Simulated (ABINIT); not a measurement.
# TlBr (Pm-3m): G0W0 in ABINIT against the screening cutoff in the self-energy, part 2 of 2

Aim: move the screening cutoff in the self-energy of a G0W0 run on TlBr (Pm-3m) over a wide range.

ABINIT 10.8.3; PBE and many-body steps on it, plane waves. Known limits of the many-body steps: not at the basis limit; exchange with frozen shells missing; no spin-orbit coupling; coarse k mesh.

So far. Step 5 (2.3 Ha): The gap on the mesh goes from 1.86 eV to 2.36 eV, a correction of +0.49 eV. Step 6 (3.2 Ha): Against the run before, the gap moves by +0.063 eV.

### 7. 4.9 Ha

Level of this step: G0W0 on PBE, plane waves, norm-conserving pseudopotentials (ABINIT).

run.abi reads:

```
acell 3*1.0 Angstrom
rprim 
  3.980000000000 0.000000000000 0.000000000000
  0.000000000000 3.980000000000 0.000000000000
  0.000000000000 0.000000000000 3.980000000000
ntypat 2
znucl 81 35
natom 2
typat 1 2
xred 
  0.000000000000 0.000000000000 0.000000000000
  0.500000000000 0.500000000000 0.500000000000
pp_dirpath "pseudos"
pseudos "Tl.upf, Br.upf"
ecut 27
ngkpt 2 2 2
nshiftk 1
shiftk 0 0 0
kptopt 1
chksymbreak 0
istwfk *1
occopt 1
irdwfk 1
optdriver 4
nband 112
gwcalctyp 0
ecutsigx 27
symsigma 1
nkptgw 2
kptgw 
  0.5000000000 0.0000000000 0.0000000000
  0.0000000000 0.0000000000 0.0000000000
bdgw 
  8 13
  8 12
ecuteps 4.9
irdscr 1
ppmodel 1
indata_prefix "in"
outdata_prefix "out"
tmpdata_prefix "tmp"
```

Started as:

```bash
OMP_NUM_THREADS=1 mpirun -n 4 abinit run.abi > log
```

Output:

```text
.Version 10.8.3 of ABINIT. v10.8.2 released Aug 2026.

 Symmetries : space group Pm -3 m (#221); Bravais cP (primitive cubic)
[... echo of the input left out ...]
== DATASET  1 ==================================================================
-   mpi_nproc: 4, omp_nthreads: 1 (-1 if OMP is not activated)

--- !DatasetInfo
iteration_state: {dtset: 1, }
dimensions: {natom: 2, nkpt: 4, mband: 112, nsppol: 1, nspinor: 1, nspden: 1, mpw: 2897, }
cutoff_energies: {ecut:  27.0, pawecutdg:  -1.0, }
[...]
Band     E0 <VxcDFT>   SigX SigC(E0)      Z dSigC/dE  Sig(E)    E-E0       E
[...]
11   9.211  -7.982  -3.334  -4.237   0.811  -0.233  -7.648   0.333   9.544
       12   9.211  -7.982  -3.334  -4.237   0.811  -0.233  -7.648   0.333   9.544

== END DATASET(S) ==============================================================
================================================================================

 -outvars: echo values of variables after computation  --------
           etotal      0.0000000000E+00
            nband         112
             nkpt           4
          spgroup         221
 [... the other variables as echoed above ...]

 Calculation completed.
```

Elapsed: 5.9 s, on 4 MPI ranks of Arm Neoverse V2, shared host; peak memory 0.48 GiB.

This step gave:

```
G0W0 gap on the points computed              : 2.483 eV
starting gap on the mesh                     : 1.863 eV
k of the valence top                         : 0.5, 0, 0
k of the conduction bottom                   : 0.5, 0, 0
least direct G0W0 gap on the computed points : 2.483 eV
```

Against the run before, the gap moves by +0.065 eV.

### 8. 6.5 Ha

run.abi, as its differences from that of step 7:

```diff
@@ -35,3 +35,3 @@
   8 12
-ecuteps 4.9
+ecuteps 6.5
 irdscr 1
```

Output:

```text
.Version 10.8.3 of ABINIT. v10.8.2 released Aug 2026.

 Symmetries : space group Pm -3 m (#221); Bravais cP (primitive cubic)
[... echo of the input left out ...]
== DATASET  1 ==================================================================
-   mpi_nproc: 4, omp_nthreads: 1 (-1 if OMP is not activated)

--- !DatasetInfo
iteration_state: {dtset: 1, }
dimensions: {natom: 2, nkpt: 4, mband: 112, nsppol: 1, nspinor: 1, nspden: 1, mpw: 2897, }
cutoff_energies: {ecut:  27.0, pawecutdg:  -1.0, }
[...]
Band     E0 <VxcDFT>   SigX SigC(E0)      Z dSigC/dE  Sig(E)    E-E0       E
[...]
11   9.211  -7.982  -3.334  -4.234   0.811  -0.233  -7.646   0.336   9.546
       12   9.211  -7.982  -3.334  -4.234   0.811  -0.233  -7.646   0.336   9.546

== END DATASET(S) ==============================================================
================================================================================

 -outvars: echo values of variables after computation  --------
           etotal      0.0000000000E+00
            nband         112
             nkpt           4
          spgroup         221
 [... the other variables as echoed above ...]

 Calculation completed.
```

Run time: 9.2 s. Hardware: 4 MPI ranks; peak memory 0.61 GiB; 36 s of CPU time.

Numbers from this step:

```
G0W0 gap on the points computed              : 2.495 eV
starting gap on the mesh                     : 1.863 eV
k of the valence top                         : 0.5, 0, 0
k of the conduction bottom                   : 0.5, 0, 0
least direct G0W0 gap on the computed points : 2.495 eV
```

Against the run before, the gap moves by +0.012 eV.

### 9. The runs together

Times are wall times on 4 MPI ranks of Arm Neoverse V2, shared host, good to a factor of about two. A run's time includes the screening step that it read.

| run | mesh | bands | screening cutoff (eV) | DFT gap (eV) | gap on the mesh (eV) | direct (eV) | ε∞ used | time |
| --- | --- | --- | --- | --- | --- | --- | --- | --- |
| 0.7 Ha | 2×2×2 | 112 | 19 | 1.863 | 2.041 | 2.041 | 16.03 | 7.4 s |
| 1.3 Ha | 2×2×2 | 112 | 35.4 | 1.863 | 2.093 | 2.093 | 16.03 | 7.4 s |
| 2.3 Ha | 2×2×2 | 112 | 62.6 | 1.863 | 2.355 | 2.355 | 16.03 | 7.8 s |
| 3.2 Ha | 2×2×2 | 112 | 87.1 | 1.863 | 2.418 | 2.418 | 16.03 | 8.2 s |
| 4.9 Ha | 2×2×2 | 112 | 133.3 | 1.863 | 2.483 | 2.483 | 16.03 | 11 s |
| 6.5 Ha | 2×2×2 | 112 | 176.9 | 1.863 | 2.495 | 2.495 | 16.03 | 14 s |

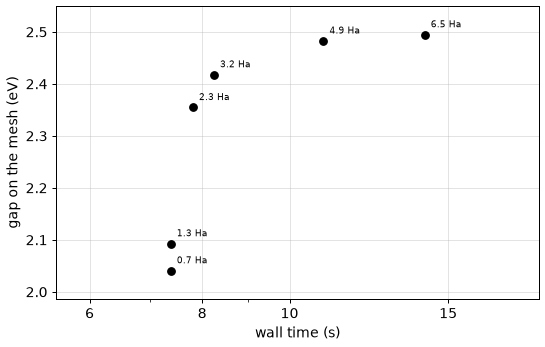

Result against wall time.

### 10. Outcome

```
0.7 Ha       : 2.041 eV
1.3 Ha       : 2.093 eV
2.3 Ha       : 2.355 eV
3.2 Ha       : 2.418 eV
4.9 Ha       : 2.483 eV
6.5 Ha       : 2.495 eV
known limits : not at the basis limit; exchange with frozen shells missing; no spin-orbit coupling; coarse k mesh
```

The setting moved: screening cutoff in the self-energy. From 0.7 Ha to 6.5 Ha the gap moves by +0.45 eV. The last step still moves it by +0.012 eV. Bands and screening cutoff are coupled, so a series along one setting does not show full convergence. Bands and cutoff are finite, so the gap is not at the basis limit. The miss can reach some tenths of an eV and take either sign; the mesh is an error of its own. In the G0W0 runs levels were corrected at 2 k points alone, so a gap called «on the mesh» is the least over those, and an edge elsewhere would be missed. The 2×2×2 mesh is coarse for this cell, which bears on the long-range parts of exchange and screening. Where an edge is built on 6p states of lead, bismuth or thallium, scalar-relativistic gaps usually stand too wide, by a few tenths to over one eV. The norm-conserving file of at least one element keeps a d shell over frozen s and p shells of the same row. Exchange with those shells is missing from the self-energy, an error of 0.3 to 0.9 eV in cases checked, whose sign depends on which edge lies on those atoms. The many-body steps are scalar-relativistic: spin-orbit coupling is not in them.

[Paths, hosts, dates, memory and timing lines, banners, echoed tables and standing remarks are left out of the program output.]

[Logs are printed without paths, hosts, clocks, repeated set-up lines and the standing remarks that a program may print on its own settings, such as how far it seeks lower states.]

[Runs of the session that timed out or met a known fault of the program may be left out.]

[Hosts, paths, dates, database ids (printed as entryN), source tags and the programs' standing remarks are cut or masked in the printed files.]

[G0W0 gaps are taken among the corrected bands and points alone; a level outside them can change the order at an edge.]

[Where the unnamed code stands beside ABINIT at settings called matched, ABINIT's density can come from a denser mesh and the files from another edition; pairs whose starting gaps differed by over 0.03 eV were left out, so agreement reads better than it is.]
